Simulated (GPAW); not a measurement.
# Dielectric function and optical constants of BaMgMnO3

Aim: the dielectric function of BaMgMnO3, and the optical constants that follow from it.

Calculated with GPAW 26.7.0; DFT, revPBE, plane-wave PAW (GPAW data sets), scalar-relativistic, RPA, optical limit.

## 1. The structure

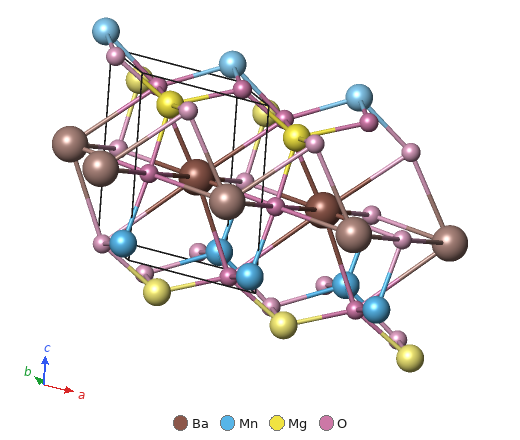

Start, viewed slightly off an axis; barium brown, manganese blue, magnesium yellow, oxygen pink. 2×1×1 cells are drawn. Some periodic images of atoms are drawn too.

## 2. Ground state

The self-consistent density comes first; it also tells whether there is a gap, which decides the occupations and the need for a Drude term.

This step: DFT, revPBE, plane-wave PAW (GPAW data sets), scalar-relativistic, ground state (GPAW 26.7.0).

Contents of gs.py:

```python
from ase import Atoms
from ase.dft.bandgap import bandgap
from gpaw import GPAW, PW, FermiDirac

atoms = Atoms(['Ba', 'Mn', 'Mg', 'O', 'O', 'O'],
              cell=[[3.703584226800, 0.000000000000, 0.000000000000],
                    [-0.031893355200, 4.273473990900, 0.000000000000],
                    [-1.535797626000, -1.874973846000, 5.318375202100]],
              scaled_positions=[[0.638283920000, 0.629642220000, 0.473253660000],
                                [0.931465130000, 0.936186440000, 0.085552420000],
                                [0.314335380000, 0.314611450000, 0.844287380000],
                                [0.886705870000, 0.402871850000, 0.014754660000],
                                [0.337015270000, 0.832358100000, 0.878565570000],
                                [0.142194430000, 0.134329950000, 0.470253300000]],
              pbc=[True, True, True])
atoms.set_initial_magnetic_moments([0.0, 4.0, 0.0, 0.0, 0.0, 0.0])
atoms.calc = GPAW(mode=PW(450), xc='revPBE', kpts={'size': (6, 6, 4), 'gamma': True},
                  occupations=FermiDirac(0.05), maxiter=150, txt='gs.txt')
print('energy (eV)', atoms.get_potential_energy())
print('Fermi level (eV)', atoms.calc.get_fermi_level())
print('valence electrons', atoms.calc.get_number_of_electrons())
print('gap (eV)', bandgap(atoms.calc, output=None)[0])
print('direct gap (eV)', bandgap(atoms.calc, direct=True, output=None)[0])
print('moments', atoms.get_magnetic_moments().round(3).tolist())
atoms.calc.write('gs.gpw')
```

Launch:

```
OMP_NUM_THREADS=1 python gs.py
```

Numbers of over 12 decimals in the logs are rounded to 6 here.

Output:

```text
__  _  _
 | _ |_)|_||  |
 |__||  | ||/\| - 26.7.0

Versions:
  Python: 3.12.14
  ASE:    3.29.0
  Numpy:  2.5.5
  Scipy:  1.18.1
  Libxc:  7.0.0

Input parameters:
  mode=PW(ecut=450.000000),
  kpts=MonkhorstPack(size=(6, 6, 4), gamma=True),
  maxiter=150,
  occupations=Occupations(name='fermi-dirac', width=0.05, fixmagmom=False),
  xc=XC(name='revPBE')

Diagonalizing LCAO Hamiltonian
Converting LCAO to pw mode

         O

       Mg
             Ba
       O          Mn

                 O

Atoms  # Å, Bohr magnetons
|   | symbol |         x |         y |        z |    initial magnetic moments |
| 0 |     Ba |  1.617035 |  1.803421 | 2.516941 | ( 0.0000,  0.0000,  0.0000) |
| 1 |     Mn |  3.288510 |  3.840360 | 0.455000 | ( 0.0000,  0.0000,  4.0000) |
| 2 |     Mg | -0.142521 | -0.238533 | 4.490237 | ( 0.0000,  0.0000,  0.0000) |
| 3 |      O |  3.248481 |  1.693998 | 0.078471 | ( 0.0000,  0.0000,  0.0000) |
| 4 |      O | -0.127681 |  1.909773 | 4.672541 | ( 0.0000,  0.0000,  0.0000) |
| 5 |      O | -0.199869 | -0.307657 | 2.500983 | ( 0.0000,  0.0000,  0.0000) |

Unit cell  # Å
| periodic |         x |         y |        z |  lengths |     angles |
|      yes |  3.703584 |  0.000000 | 0.000000 | 3.703584 | 108.592465 |
|      yes | -0.031893 |  4.273474 | 0.000000 | 4.273593 | 105.234618 |
|      yes | -1.535798 | -1.874974 | 5.318375 | 5.844597 |  90.427596 |

Number of symmetries: 1
Symmetry operations  # r_c * U_cc + t_c -> r_c
|   | kind |            matrix            |
| 0 |  E   |  1, 0, 0,  0, 1, 0,  0, 0, 1 |

BZ-sampling:
  Number of BZ points: 144
  Number of IBZ points: 76

  Monkhorst-Pack size: [6, 6, 4]
  Monkhorst-Pack shift: [0.083333, 0.083333, 0.125]

K-points  # in reciprocal-cell coordinates
|     |                                coordinates |     weight |
|   0 | (  0.00000000,   0.00000000,   0.00000000) | 0.00694444 |
|   1 | (  0.00000000,   0.00000000,   0.25000000) | 0.01388889 |
|   2 | (  0.00000000,   0.00000000,   0.50000000) | 0.00694444 |
|   3 | (  0.00000000,   0.16666667,  -0.25000000) | 0.01388889 |
|   4 | (  0.00000000,   0.16666667,   0.00000000) | 0.01388889 |
|   5 | (  0.00000000,   0.16666667,   0.25000000) | 0.01388889 |
|   6 | (  0.00000000,   0.16666667,   0.50000000) | 0.01388889 |
|   7 | (  0.00000000,   0.33333333,  -0.25000000) | 0.01388889 |
|   8 | (  0.00000000,   0.33333333,   0.00000000) | 0.01388889 |
|   9 | (  0.00000000,   0.33333333,   0.25000000) | 0.01388889 |
| ... |                                            |            |
|  75 | (  0.50000000,   0.50000000,   0.50000000) | 0.00694444 |

Plane wave coefficients: 1841
Cutoff: 450.000000 eV

Spin-components: 2 (collinear spins)
Bands:           38
Projectors:      32
Spin-degeneracy: 1
Datatype:        complex128

Parallelization:
  kpt:    1
  domain: 1
  band:   1

Density:
  Valence electrons: 53.0
  Components: 2
  Grid points: [20 21 30]
  Charge: 0.0  # |e|

Potential:
  Grid points: [20 21 30]

species:
  Ba:
    name:    Barium
    id:
    Z:       56.0
    valence: 10
    core:    46
    charge:  0.0  # [|e|]
    compensation charges:
      type: gauss
      rc: 0.37  # [Å]
      lmax: 2
    cutoffs:
      filter: 2.06  # [Å]
      core: 2.33  # [Å]
    projectors
    | kind |    occ | energy [eV] | rcut [Å] |
    |   5s |  2.000 |     -33.650 |    1.164 |
    |   6s |  2.000 |      -3.191 |    1.164 |
    |   5p |  6.000 |     -18.758 |    1.164 |
    |    p |        |       0.000 |    1.164 |
    |    d |        |       0.000 |    1.164 |
    |    d |        |      27.211 |    1.164 |

    Using partial waves for Ba as LCAO basis

  Mn:
    name:    Manganese
    id:
    Z:       25.0
    valence: 15
    core:    10
    charge:  0.0  # [|e|]
    compensation charges:
      type: gauss
      rc: 0.38  # [Å]
      lmax: 2
    cutoffs:
      filter: 2.14  # [Å]
      core: 0.86  # [Å]
    projectors
    | kind |    occ | energy [eV] | rcut [Å] |
    |   3s |  2.000 |     -85.913 |    1.275 |
    |   4s |  2.000 |      -5.050 |    1.275 |
    |   3p |  6.000 |     -54.598 |    1.281 |
    |   4p |  0.000 |      -1.347 |    1.281 |
    |   3d |  5.000 |      -6.716 |    1.138 |
    |    d |        |      20.495 |    1.138 |

    Using partial waves for Mn as LCAO basis

  Mg:
    name:    Magnesium
    id:
    Z:       12.0
    valence: 10
    core:    2
    charge:  0.0  # [|e|]
    compensation charges:
      type: gauss
      rc: 0.33  # [Å]
      lmax: 2
    cutoffs:
      filter: 1.86  # [Å]
      core: 0.54  # [Å]
    projectors
    | kind |    occ | energy [eV] | rcut [Å] |
    |   2s |  2.000 |     -79.960 |    1.090 |
    |   3s |  2.000 |      -4.681 |    1.090 |
    |   2p |  6.000 |     -46.600 |    1.085 |
    |   3p |  0.000 |      -1.339 |    1.085 |
    |    d |        |       0.000 |    1.037 |

    Using partial waves for Mg as LCAO basis

  O:
    name:    Oxygen
    id:
    Z:       8.0
    valence: 6
    core:    2
    charge:  0.0  # [|e|]
    compensation charges:
      type: gauss
      rc: 0.21  # [Å]
      lmax: 2
    cutoffs:
      filter: 1.17  # [Å]
      core: 0.83  # [Å]
    projectors
    | kind |    occ | energy [eV] | rcut [Å] |
    |   2s |  2.000 |     -23.998 |    0.688 |
    |   2p |  4.000 |      -8.969 |    0.598 |
    |    s |        |       3.214 |    0.688 |
    |    p |        |      18.243 |    0.598 |
    |    d |        |       0.000 |    0.619 |

    Using partial waves for O as LCAO basis

Reference energy: -264381.913353  # eV

eigensolver:
  PPCG
  Converge bands: occupied
  niter=2

density mixing:
  MSR1-Mixer
  Pratt-step length: 0.05
  Maximum mixing coefficient: 0.75
  Old densities: 10
  SVD Regularization: 0.005
  Good broyden scale: 1.0
  Trust region scale: 1.0
  Backstep threshold: 4.0
  History deletion threshold: 6.0
  Fourier metric: weight=20.0, sigma=0.015

occupation numbers:
  Fermi-Dirac:
    width: 0.0500  # eV

poisson solver:
  ecut: 3600.000000  # eV

xc functional:
  name: revPBE with 2 nearest neighbor stencil

convergence criteria:
- Maximum [total energy] change in last 3 cyles: 0.0005 eV / valence electron
- Maximum integral of absolute [dens]ity change: 0.0001 electrons / valence electron
- Maximum integral of absolute [eigenst]ate change: 4e-08 eV^2 / valence electron
maximum number of iterations: 150

SCF iterations
|iter     |      energy | eigst |  dens |  magmom |
|iter:   1||  -39.806603 | +0.26 |       |  +4.0148|
|iter:   2||  -38.955635 | -1.17 | -0.92 |  +4.0641|
|iter:   3||  -36.935053 | -0.84 | -0.98 |  +4.4610|
|iter:   4||  -36.947608 | -1.89 | -1.36 |  +4.7285|
|iter:   5||  -36.959121c| -2.27 | -1.69 |  +4.8510|
|iter:   6||  -36.973478c| -2.75 | -1.92 |  +4.9816|
|iter:   7||  -36.974497c| -3.82 | -2.63 |  +4.9942|
|iter:   8||  -36.974631c| -4.56 | -2.88 |  +5.0001|
|iter:   9||  -36.974688c| -5.51 | -3.31 |  +5.0003|
|iter:  10||  -36.974694c| -6.48 | -3.87 |  +5.0000|
|iter:  11||  -36.974694c| -7.39 | -4.38c|  +4.9998|
|iter:  12||  -36.974694c| -7.63c| -4.61c|  +4.9997|

Converged in 12 steps
SCF loop duration: 193.470 s (16.123 s/step)
Energy contributions relative to reference atoms: (reference = -264381.913353)

Energy contributions:
  Kinetic:          35.068817
  Coulomb:         -25.581149
  Zero:             -0.077538
  External:          0.000000
  Xc:              -46.384319
  Entropy:          -0.001011
  Spinorbit:         0.000000
  ----------------------------
  Free energy:     -36.975200
  Extrapolated:    -36.974694

dipole moment: (12.385086, 11.767291, -15.570810)  # |e|*Ang

Total magnetic moment: (0.000000, 0.000000, 4.999692)

Local magnetic moments
|        x |        y |        z |
| 0.000000 | 0.000000 | 0.014719 |  # Ba   0
| 0.000000 | 0.000000 | 4.240833 |  # Mn   1
| 0.000000 | 0.000000 | 0.005035 |  # Mg   2
| 0.000000 | 0.000000 | 0.069627 |  # O    3
| 0.000000 | 0.000000 | 0.084146 |  # O    4
| 0.000000 | 0.000000 | 0.051848 |  # O    5

Fermi level: 9.091
Eigenvalues  # (at kpt = [0.000, 0.000, 0.000])
| band index |      eig [eV] | occ [0-1] |      eig [eV] | occ [0-1] |
|          0 |       -72.940 |     1.000 |       -68.174 |     1.000 |
|        ... |               |           |               |           |
|         19 |         4.248 |     1.000 |         4.927 |     1.000 |
|         20 |         4.632 |     1.000 |         5.186 |     1.000 |
|         21 |         4.935 |     1.000 |         5.228 |     1.000 |
|         22 |         5.392 |     1.000 |         5.588 |     1.000 |
|         23 |         5.492 |     1.000 |         5.956 |     1.000 |
|         24 |         5.865 |     1.000 |         9.558 |     0.000 |
|         25 |         6.757 |     1.000 |        10.006 |     0.000 |
|         26 |         7.257 |     1.000 |        10.277 |     0.000 |
|         27 |         7.548 |     1.000 |        10.584 |     0.000 |
|         28 |         7.684 |     1.000 |        10.778 |     0.000 |
|         29 |         9.004 |     0.851 |        11.170 |     0.000 |
|         30 |        10.683 |     0.000 |        11.277 |     0.000 |
|         31 |        11.488 |     0.000 |        11.957 |     0.000 |
|         32 |        12.487 |     0.000 |        12.828 |     0.000 |
|         33 |        13.940 |     0.000 |        14.183 |     0.000 |
|         34 |        14.312 |     0.000 |        14.595 |     0.000 |
|        ... |               |           |               |           |
|         37 |        17.285 |     0.000 |        17.869 |     0.000 |

No gap
No difference between direct/indirect transitions

--- standard output ---
energy (eV) -36.974694
Fermi level (eV) 9.091020
valence electrons 53.0
gap (eV) 0.0
direct gap (eV) 0.0
moments [0.015, 4.241, 0.005, 0.07, 0.084, 0.052]
```

Wall time 3.4 min (1 thread of Arm Neoverse V2, shared host); peak memory 0.39 GiB.

Numbers from this step:

| Quantity | Value |
| --- | --- |
| energy | -36.97 eV |
| Fermi energy | 9.091 eV |
| electrons | 53 |
| site moments | 0.015, 4.241, 0.005, 0.07, 0.084, 0.052 μB |

There are states at the Fermi level within the smearing, so the occupations stay smeared and the carriers get a Drude term.

## 3. Coarser mesh, 6×6×4

The spectrum is a sum over the zone, so the mesh is the first thing to converge.

This step: DFT, revPBE, plane-wave PAW (GPAW data sets), scalar-relativistic, bands at fixed density (GPAW 26.7.0).

Contents of nscf.py:

```python
from ase.dft.bandgap import bandgap
from gpaw import GPAW, FermiDirac

calc = GPAW('gs.gpw').fixed_density(kpts={'size': (6, 6, 4), 'gamma': True}, nbands=62, convergence={'bands': 56},
                                    occupations=FermiDirac(0.05), txt='nscf.txt')
print('gap (eV)', bandgap(calc, output=None)[0])
print('direct gap (eV)', bandgap(calc, direct=True, output=None)[0])
print('top band over the Fermi level (eV)', min(calc.get_eigenvalues(kpt=k)[55] for k in range(len(calc.get_ibz_k_points()))) - calc.get_fermi_level())
calc.write('full.gpw', mode='all')
```

Launch:

```
OMP_NUM_THREADS=1 python nscf.py
```

Output:

```text
Diagonalizing LCAO Hamiltonian
Converting LCAO to pw mode
convergence criteria:
- Maximum integral of absolute [eigenst]ate change: 4e-08 eV^2 / valence electron
maximum number of iterations: 150

SCF iterations
|iter     |      energy | eigst |  dens |  magmom |
|iter:   1||             | +2.85 |       |  +4.9997|
|iter:   2||             | +1.89 |       |  +4.9997|
|iter:   3||             | +0.93 |       |  +4.9997|
|iter:   4||             | -0.06 |       |  +4.9997|
|iter:   5||             | -0.90 |       |  +4.9997|
|iter:   6||             | -1.81 |       |  +4.9997|
|iter:   7||             | -2.71 |       |  +4.9997|
|iter:   8||             | -3.65 |       |  +4.9997|
|iter:   9||             | -4.58 |       |  +4.9997|
|iter:  10||             | -5.51 |       |  +4.9997|
|iter:  11||             | -6.43 |       |  +4.9997|
|iter:  12||             | -7.23 |       |  +4.9997|
|iter:  13||             | -7.67c|       |  +4.9997|
SCF steps: 13
  __  _  _
 | _ |_)|_||  |
 |__||  | ||/\| - 26.7.0

Versions:
  Python: 3.12.14
  ASE:    3.29.0
  Numpy:  2.5.5
  Scipy:  1.18.1
  Libxc:  7.0.0

Input parameters:
  mode=PW(ecut=450.000000),
  convergence={'bands': 56},
  gpts=array([20, 21, 30]),
  kpts=MonkhorstPack(size=(6, 6, 4), gamma=True),
  maxiter=150,
  nbands=62,
  occupations=Occupations(name='fermi-dirac', width=0.05, fixmagmom=False),
  parallel={},
  xc=XC(name='revPBE')

--- standard output ---
gap (eV) 0.0
direct gap (eV) 0.0
top band over the Fermi level (eV) 20.014464
```

The job ended after 5.4 min (1 thread; peak memory 0.53 GiB).

[end of part 1 of 2]

[Machine, clock and banner lines and Python warnings are left out of the logs.]

[Logs are printed without paths, hosts, clocks, repeated set-up lines and the standing remarks that a program may print on its own settings, such as how far it seeks lower states.]

[Hosts, paths, dates, database ids (printed as entryN), source tags and the programs' standing remarks are cut or masked in the printed files.]
